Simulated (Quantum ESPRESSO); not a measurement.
# Near-edge structure at the O K edge of TiZnO3 (R3c)

Aim: the near-edge shape at the O K edge of TiZnO3 (R3c), and what the core hole does to it.

Method: X-ray absorption near-edge structure, plane-wave PAW LDA, one-electron final states by a Lanczos continued fraction, in Quantum ESPRESSO 7.5.

## (1) The structure

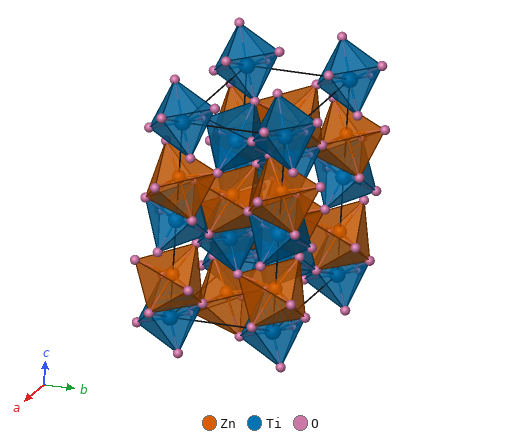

Start, viewed from a free direction; zinc orange, titanium blue, oxygen pink. This picture shows the conventional cell, with its axes. Some periodic images of atoms are drawn too.

## (2) Ground state of the crystal

A plain self-consistent run shows whether there is a gap, which decides the set-up of the core-hole run.

The PAW data sets are made with ld1.x, with reconstruction data.

The input, scf.in:

```
&control
   calculation='scf', prefix='x', pseudo_dir='../pp', outdir='tmp', tprnfor=.true.
/
&system
   ibrav=0, nat=10, ntyp=4, nbnd=52
   ecutwfc=52, ecutrho=560
   occupations='smearing', smearing='mv', degauss=0.015
/
&electrons
   conv_thr=1.0e-07, electron_maxstep=120
   mixing_beta=0.5
/
ATOMIC_SPECIES
Zn 1.0 Zn.lda-dn-kjpaw.UPF
Ti 1.0 Ti.lda-spn-kjpaw.UPF
O3 1.0 O.lda-n-kjpaw.UPF
O 1.0 O.lda-n-kjpaw.UPF
CELL_PARAMETERS angstrom
  2.57095593 1.48434210 4.65056689
  -2.57095593 1.48434210 4.65056689
  0.00000000 -2.96868420 4.65056689
ATOMIC_POSITIONS crystal
Zn   0.72030300 0.72030300 0.72030300
Zn   0.22030300 0.22030300 0.22030300
Ti   0.99898600 0.99898600 0.99898600
Ti   0.49898600 0.49898600 0.49898600
O3   0.27861800 0.89392800 0.63769600
O    0.63769600 0.27861800 0.89392800
O    0.89392800 0.63769600 0.27861800
O    0.39392800 0.77861800 0.13769600
O    0.13769600 0.39392800 0.77861800
O    0.77861800 0.13769600 0.39392800
K_POINTS automatic
6 6 6 0 0 0
```

The run is started by

```bash
> OMP_NUM_THREADS=1 mpirun --oversubscribe --bind-to none -np 4 pw.x -nk 4 -in scf.in > scf.out
```

What it wrote:

```text
     [... banner and references ...]
G-vector sticks info
     --------------------

     Using Slab Decomposition

     bravais-lattice index     =            0
     lattice parameter (alat)  =      10.4262  a.u.
     unit-cell volume          =     718.5920 (a.u.)^3
     number of atoms/cell      =           10
     number of atomic types    =            4
     number of electrons       =        84.00
     number of Kohn-Sham states=           52
     kinetic-energy cutoff     =      52.0000  Ry
     charge density cutoff     =     560.0000  Ry
     scf convergence threshold =      1.0E-07
     mixing beta               =       0.5000
     number of iterations used =            8  plain     mixing
     Exchange-correlation= SLA  PZ   NOGX NOGC
                           (   1   1   0   0   0   0   0)

     celldm(1)=  10.426230  celldm(2)=   0.000000  celldm(3)=   0.000000
     celldm(4)=   0.000000  celldm(5)=   0.000000  celldm(6)=   0.000000

     crystal axes: (cart. coord. in units of alat)
               a(1) = (   0.465979   0.269033   0.842903 )
               a(2) = (  -0.465979   0.269033   0.842903 )
               a(3) = (   0.000000  -0.538066   0.842903 )

     reciprocal axes: (cart. coord. in units 2 pi/alat)
               b(1) = (  1.073010  0.619503  0.395459 )
               b(2) = ( -1.073010  0.619503  0.395459 )
               b(3) = (  0.000000 -1.239005  0.395459 )

     PseudoPot. #1 for Zn:     Pseudo is Projector augmented-wave + core cor, Zval = 12.0

     PseudoPot. #2 for Ti:     Pseudo is Projector augmented-wave + core cor, Zval = 12.0

     ../pp/O.lda-n-kjpaw.UPF
     Pseudo is Projector augmented-wave + core cor, Zval =  6.0
     Shape of augmentation charge: PSQ
     Using radial grid of 1095 points,  4 beta functions with:
                l(1) =   0
                l(2) =   0
                l(3) =   1
                l(4) =   1
     Q(r) pseudized with 0 coefficients

     ../pp/O.lda-n-kjpaw.UPF
     Pseudo is Projector augmented-wave + core cor, Zval =  6.0
     Shape of augmentation charge: PSQ
     Using radial grid of 1095 points,  4 beta functions with:
                l(1) =   0
                l(2) =   0
                l(3) =   1
                l(4) =   1
     Q(r) pseudized with 0 coefficients

     atomic species   valence    mass     pseudopotential
     Zn               12.00     1.00000     Zn( 1.00)
     Ti               12.00     1.00000     Ti( 1.00)
     O3                6.00     1.00000     O ( 1.00)
     O                 6.00     1.00000     O ( 1.00)

     No symmetry found

   Cartesian axes

     site n.     atom                  positions (alat units)
         1        Zn     tau(   1) = (   0.0000000   0.0000000   1.8214360  )
         2        Zn     tau(   2) = (   0.0000000  -0.0000000   0.5570820  )
         3        Ti     tau(   3) = (   0.0000000   0.0000000   2.5261440  )
         4        Ti     tau(   4) = (   0.0000000   0.0000000   1.2617900  )
         5        O3     tau(   5) = (  -0.2867214  -0.0276690   1.5258579  )
         6        O      tau(   6) = (   0.1673227  -0.2344736   1.5258579  )
         7        O      tau(   7) = (   0.1193987   0.2621425   1.5258579  )
         8        O      tau(   8) = (  -0.1792574   0.2413640   1.1044065  )
         9        O      tau(   9) = (  -0.1193987  -0.2759235   1.1044065  )
        10        O      tau(  10) = (   0.2986561   0.0345594   1.1044065  )

     number of k points=   112  Marzari-Vanderbilt smearing, width (Ry)=  0.0150

     Number of k-points >= 100: set verbosity='high' to print them.

     Dense  grid:   160819 G-vectors     FFT dimensions: (  80,  80,  80)

     Smooth grid:    36449 G-vectors     FFT dimensions: (  48,  48,  48)

     Initial potential from superposition of free atoms

     starting charge      83.9922, renormalised to      84.0000
     Starting wfcs are   62 randomized atomic wfcs
     Checking if some PAW data can be deallocated...

     per-process dynamical memory:   208.8 Mb

     Self-consistent Calculation

     iteration #  1     ecut=    52.00 Ry     beta= 0.50
     Davidson diagonalization with overlap
     ethr =  1.00E-02,  avg # of iterations =  2.0

     total energy              =   -1080.45066158 Ry
     estimated scf accuracy    <       3.45663791 Ry

     iteration #  2     ecut=    52.00 Ry     beta= 0.50
     Davidson diagonalization with overlap
     ethr =  4.12E-03,  avg # of iterations =  6.2

     total energy              =   -1078.74415832 Ry
     estimated scf accuracy    <      18.93930236 Ry

     iteration #  3     ecut=    52.00 Ry     beta= 0.50
     Davidson diagonalization with overlap
     ethr =  4.12E-03,  avg # of iterations =  2.1

     total energy              =   -1081.98987356 Ry
     estimated scf accuracy    <       0.59066859 Ry

     iteration #  4     ecut=    52.00 Ry     beta= 0.50
     Davidson diagonalization with overlap
     ethr =  7.03E-04,  avg # of iterations =  3.0

     total energy              =   -1081.98358607 Ry
     estimated scf accuracy    <       0.32640671 Ry

     iteration #  5     ecut=    52.00 Ry     beta= 0.50
     Davidson diagonalization with overlap
     ethr =  3.89E-04,  avg # of iterations =  2.0

     total energy              =   -1082.00333707 Ry
     estimated scf accuracy    <       0.03452411 Ry

[...]
c_bands:  1 eigenvalues not converged
[...]
c_bands:  1 eigenvalues not converged
     c_bands:  1 eigenvalues not converged
     c_bands:  1 eigenvalues not converged
     c_bands:  1 eigenvalues not converged
[...]
total energy              =   -1082.02096306 Ry
[...]
iteration # 11     ecut=    52.00 Ry     beta= 0.50
     Davidson diagonalization with overlap
     ethr =  6.27E-08,  avg # of iterations =  3.7

     total energy              =   -1082.02097583 Ry
     estimated scf accuracy    <       0.00000237 Ry

     iteration # 12     ecut=    52.00 Ry     beta= 0.50
     Davidson diagonalization with overlap
     ethr =  2.82E-09,  avg # of iterations =  6.3

     total energy              =   -1082.02097792 Ry
     estimated scf accuracy    <       0.00000065 Ry

     iteration # 13     ecut=    52.00 Ry     beta= 0.50
     Davidson diagonalization with overlap
     ethr =  7.71E-10,  avg # of iterations =  2.1

     End of self-consistent calculation

     Number of k-points >= 100: set verbosity='high' to print the bands.

     the Fermi energy is     9.7022 ev

!    total energy              =   -1082.02097802 Ry
     total all-electron energy =    -11480.113753 Ry
     estimated scf accuracy    <       0.00000003 Ry
     smearing contrib. (-TS)   =      -0.00000000 Ry
     internal energy E=F+TS    =   -1082.02097802 Ry

     The total energy is F=E-TS. E is the sum of the following terms:
     one-electron contribution =    -244.81692887 Ry
     hartree contribution      =     190.72886618 Ry
     xc contribution           =    -173.51607913 Ry
     ewald contribution        =    -496.81950465 Ry
     one-center paw contrib.   =    -357.59733155 Ry

     convergence has been achieved in  13 iterations

     Forces acting on atoms (cartesian axes, Ry/au):

     atom    1 type  1   force =    -0.00002580    0.00000368   -0.00235128
     atom    2 type  1   force =     0.00002104   -0.00002503   -0.00232391
     atom    3 type  2   force =     0.00000325    0.00000829   -0.00386509
     atom    4 type  2   force =     0.00000065    0.00001011   -0.00386929
     atom    5 type  3   force =    -0.00207835   -0.00116972    0.00206335
     atom    6 type  4   force =     0.00202944   -0.00122903    0.00206636
     atom    7 type  4   force =     0.00004548    0.00239487    0.00206805
     atom    8 type  4   force =     0.00209668   -0.00117308    0.00206951
     atom    9 type  4   force =    -0.00004458    0.00240670    0.00207166
     atom   10 type  4   force =    -0.00204782   -0.00122679    0.00207065

     Total force =     0.010041     Total SCF correction =     0.000214

     XML data file, charge density, pseudopotentials, collected wavefunctions

=------------------------------------------------------------------------------=
   JOB DONE.
=------------------------------------------------------------------------------=
```

It took 2.1 min on 4 MPI ranks of AMD EPYC 9R45, shared host; peak memory 0.38 GiB; 8.3 min of CPU time.

Absorbing atoms carry a label of their own (element plus a letter or digit), as the spectrum program needs them as separate species.

The mesh shows a gap of 2.84 eV, so the hole is first treated in a charged cell, without the excited electron.

## (3) Spectrum without a core hole, O atom 5

Without a hole the spectrum is the empty density of states of the right symmetry on the absorber, weighted by matrix elements. It needs only the small cell and serves as the baseline.

The absorber has 1 Ti at 1.87 Å, 1 Zn at 2.03 Å, 1 Ti at 2.16 Å and 1 Zn at 2.28 Å (4-fold, site symmetry 1).

The input, xspectra.in:

```
&input_xspectra
   calculation='xanes_dipole', edge='K'
   prefix='x', outdir='tmp', xiabs=3, xe0=9.5267
   xonly_plot=.false., x_save_file='xanes.sav'
   xniter=3000, xcheck_conv=20, xerror=0.005
   xcoordcrys=.false., xepsilon(1)=1, xepsilon(2)=0, xepsilon(3)=0
/
&plot
   xnepoint=413, xemin=-10, xemax=45, terminator=.true., cut_occ_states=.true.
   xgamma=0.4
/
&pseudos
   filecore='../O.wfc'
/
&cut_occ
   cut_desmooth=0.1, cut_stepl=0.05, cut_stepu=0.05, cut_ierror=1e-5
/
5 5 5 0 0 0
```

The run is started by

```bash
> OMP_NUM_THREADS=1 mpirun --oversubscribe --bind-to none -np 4 xspectra.x -nk 4 -in xspectra.in > xspectra.out
```

What it wrote:

```text
     [... banner and references ...]
Reading input_file

     calculation: xanes_dipole

     xepsilon  [cartesian coordinates]:   1.000000   0.000000   0.000000

     xonly_plot: FALSE
        => complete calculation: Lanczos + spectrum plot

     filecore (core-wavefunction file): ../O.wfc

     main plot parameters:
        cut_occ_states: TRUE
        gamma_mode:  constant
        -> using xgamma [eV]:  0.40
        xemin [eV]: -10.00
        xemax [eV]:  45.00
        xnepoint:  413
        xe0 [eV]:   9.526700 (energy zero read in input file)

[...]
Results of STEP 1 successfully written in x_save_file
     x_save_file name:
     ->  xanes.sav
     x_save_file version:  2

     ... End STEP 1 ...

     ... Begin STEP 2 ...

     The spectrum is calculated using the following parameters:
        xe0 [eV]:    9.5267
        the occupied states are elimintate from the spectrum
        xemin [eV]: -10.00
        xemax [eV]:  45.00
        xnepoint:  413
        constant broadening parameter [eV]:    0.400
        Core level energy [eV]:  -543.1
         (from electron binding energy of neutral atoms in X-ray data booklet)

     Cross-section successfully written in xanes.dat

     ... End STEP 2 ...

                                END JOB XSpectra
```

Run time: 2.3 min. Hardware: 4 MPI ranks; peak memory 0.24 GiB; 9 min of CPU time.

The O K spectrum, O atom 5, no core hole (energy from the lowest empty level; intensity scaled to a mean of 1 over the first 20 eV; the points at xe0, where the cut of filled states can leave a spike, are interpolated; polarised curves are means over the symmetry-equivalent atoms):

| E (eV) | isotropic | ε ⊥ c | ε ∥ c |
| --- | --- | --- | --- |
| -2.0 | 0.08 | 0.07 | 0.09 |
| -0.5 | 0.33 | 0.28 | 0.42 |
| 1.0 | 1.21 | 1.14 | 1.35 |
| 2.5 | 1.21 | 1.25 | 1.12 |
| 4.0 | 2.03 | 2.19 | 1.70 |
| 5.5 | 0.55 | 0.56 | 0.52 |
| 7.0 | 0.97 | 0.95 | 1.02 |
| 8.5 | 1.32 | 1.33 | 1.30 |
| 10.0 | 0.74 | 0.77 | 0.70 |
| 11.5 | 1.35 | 1.35 | 1.34 |
| 13.0 | 1.35 | 1.16 | 1.72 |
| 14.5 | 0.75 | 0.79 | 0.68 |
| 16.0 | 0.78 | 0.90 | 0.54 |
| 17.5 | 0.64 | 0.75 | 0.43 |
| 19.0 | 0.36 | 0.40 | 0.28 |
| 20.5 | 0.34 | 0.34 | 0.34 |
| 22.0 | 0.53 | 0.47 | 0.65 |
| 23.5 | 0.60 | 0.59 | 0.62 |
| 25.0 | 0.58 | 0.58 | 0.57 |
| 26.5 | 0.71 | 0.67 | 0.79 |
| 28.0 | 0.57 | 0.59 | 0.55 |
| 29.5 | 0.61 | 0.68 | 0.47 |
| 31.0 | 0.66 | 0.69 | 0.60 |

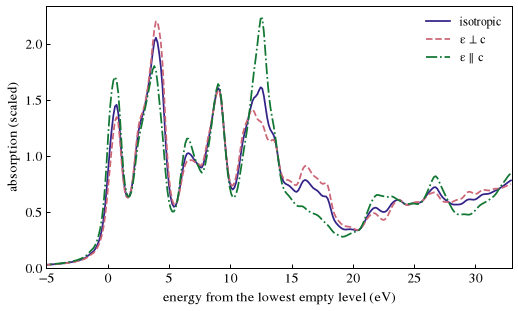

The O K edge, O atom 5, no core hole: main maxima at 3.9, 9.0 and 12.5 eV.

Main maxima below 24 eV (height): 0.7 eV (1.45), 3.9 eV (2.05), 6.6 eV (1.02), 9.0 eV (1.60), 12.5 eV (1.61) and 16.1 eV (0.78). A K edge sees empty p states; the first features are O p mixed into the empty d states of the Ti neighbours, and the broad ones above probably into the cations' higher empty bands. Ti is d⁰ and octahedral here, so the pair, 3.2 eV apart, is its t₂g and e_g bands.

## (4) Another broadening

The final state's lifetime shortens with energy, so measured features broaden above the edge; the saved Lanczos coefficients are redrawn with a width that grows.

The input, xspectra_plot.in:

```
&input_xspectra
   calculation='xanes_dipole', edge='K'
   prefix='x', outdir='tmp', xiabs=3, xe0=9.5267
   xonly_plot=.true., x_save_file='xanes.sav'
   xniter=3000, xcheck_conv=20, xerror=0.005
   xcoordcrys=.false., xepsilon(1)=1, xepsilon(2)=0, xepsilon(3)=0
/
&plot
   xnepoint=413, xemin=-10, xemax=45, terminator=.true., cut_occ_states=.true.
   gamma_mode='variable', gamma_energy(1)=4, gamma_energy(2)=25, gamma_value(1)=0.3, gamma_value(2)=2.5
/
&pseudos
   filecore='../O.wfc'
/
&cut_occ
   cut_desmooth=0.1, cut_stepl=0.05, cut_stepu=0.05, cut_ierror=1e-5
/
5 5 5 0 0 0
```

The run is started by

```bash
> OMP_NUM_THREADS=1 xspectra.x -in xspectra_plot.in > xspectra_plot.out
```

What it wrote:

```text
     [... banner and references ...]
Reading input_file
     -------------------------------------------------------------------------

     calculation: xanes_dipole

     xonly_plot: TRUE
        => only the spectrum plot

     main plot parameters:
        cut_occ_states: TRUE
        gamma_mode:  variable
        -> first, constant up to point ( 4.00, 0.30) [eV]
        -> then, linear up to point (25.00, 2.50) [eV]
        -> finally, constant up to xemax
        xemin [eV]: -10.00
        xemax [eV]:  45.00
        xnepoint:  413
[...]
xemin [eV]: -10.00
        xemax [eV]:  45.00
        xnepoint:  413
        energy-dependent broadening parameter:
         -> first, constant up to point ( 4.00, 0.30) [eV]
         -> then, linear up to point (25.00, 2.50) [eV]
         -> finally, constant up to xemax
        Core level energy [eV]:  -543.1
         (from electron binding energy of neutral atoms in X-ray data booklet)

     Cross-section successfully written in xanes.dat

     -------------------------------------------------------------------------
                                END JOB XSpectra
     -------------------------------------------------------------------------
[key lines of the parts left out:]
Fermi level [eV]:   8.1063
```

Run time: 6.2 s. Hardware: 1 MPI rank; peak memory 0.05 GiB.

With a Lorentzian half width 0.3 eV up to 4 eV, rising linearly to 2.5 eV at 25 eV (counted from xe0, 1.4 eV below the zero used here), the maxima are 0.7 eV (1.66), 3.9 eV (2.01), 8.9 eV (1.23) and 12.1 eV (1.21).

## (5) Cell without a hole, the energy reference

The photon energy needs a difference of total energies, so the cell and mesh of the coming hole run are first run without a hole.

The input, scf.in:

```
&control
   calculation='scf', prefix='x', pseudo_dir='../pp', outdir='tmp', tprnfor=.true.
/
&system
   ibrav=0, nat=10, ntyp=3, nbnd=46
   ecutwfc=52, ecutrho=560
   occupations='fixed'
/
&electrons
   conv_thr=1.0e-07, electron_maxstep=120
   mixing_beta=0.5
/
ATOMIC_SPECIES
Zn 1.0 Zn.lda-dn-kjpaw.UPF
Ti 1.0 Ti.lda-spn-kjpaw.UPF
O 1.0 O.lda-n-kjpaw.UPF
CELL_PARAMETERS angstrom
  -2.57095593 4.45302630 0.00000000
  2.57095593 4.45302630 0.00000000
  -2.57095593 -1.48434210 -4.65056689
ATOMIC_POSITIONS crystal
Zn   0.72030300 0.55939400 0.83909100
Zn   0.22030300 0.55939400 0.33909100
Ti   0.99898600 0.00202800 0.00304200
Ti   0.49898600 0.00202800 0.50304200
O    0.89392800 0.46837600 0.18975800
O    0.27861800 0.82745400 0.18975800
O    0.63769600 0.08368600 0.18975800
O    0.77861800 0.08368600 0.68975800
O    0.39392800 0.82745400 0.68975800
O    0.13769600 0.46837600 0.68975800
K_POINTS automatic
5 5 5 0 0 0
```

The run is started by

```bash
> OMP_NUM_THREADS=1 mpirun --oversubscribe --bind-to none -np 4 pw.x -nk 4 -in scf.in > scf.out
```

What it wrote:

```text
     [... banner and references ...]
[banner, memory and clock lines left out]
using ibrav=0 with symmetry is DISCOURAGED, use correct ibrav instead

     G-vector sticks info

     bravais-lattice index     =            0
     lattice parameter (alat)  =       9.7168  a.u.
     unit-cell volume          =     718.5920 (a.u.)^3
     number of atoms/cell      =           10
     number of atomic types    =            3
     number of electrons       =        84.00
[...]
Forces acting on atoms (cartesian axes, Ry/au):

     atom    1 type  1   force =     0.00000000    0.00000000   -0.00227095
     atom    2 type  1   force =     0.00000000    0.00000000   -0.00227095
     atom    3 type  2   force =     0.00000000    0.00000000   -0.00394860
[...]
atom    9 type  3   force =    -0.00007855    0.00238331    0.00207318
     atom   10 type  3   force =    -0.00202473   -0.00125968    0.00207318

     Total force =     0.010070     Total SCF correction =     0.000137

     XML data file, charge density, pseudopotentials, collected wavefunctions
[key lines of the parts left out:]
!    total energy              =   -1082.02097052 Ry
convergence has been achieved in  16 iterations
```

The job ended after 39 s (4 MPI ranks; peak memory 0.3 GiB; 2.6 min of CPU time).

Reference energy: -156194.905 eV with the cores included.

(Continued in part 2 of 4.)

[Banner, clock and machine lines of the logs are left out without a mark of their own.]

[Logs are printed without paths, hosts, clocks, repeated set-up lines and the standing remarks that a program may print on its own settings, such as how far it seeks lower states.]

[Hosts, paths, dates, database ids (printed as entryN), source tags and the programs' standing remarks are cut or masked in the printed files.]

[Lists of maxima count a maximum above −3 eV only where it reaches 4 % of the highest in the window and stands out from its surroundings by 2 % of it (1.5 % where it reaches 55 %); shoulders and weaker maxima are passed over, and of the rest the first, up to two pre-edge ones and the few strongest are named.]
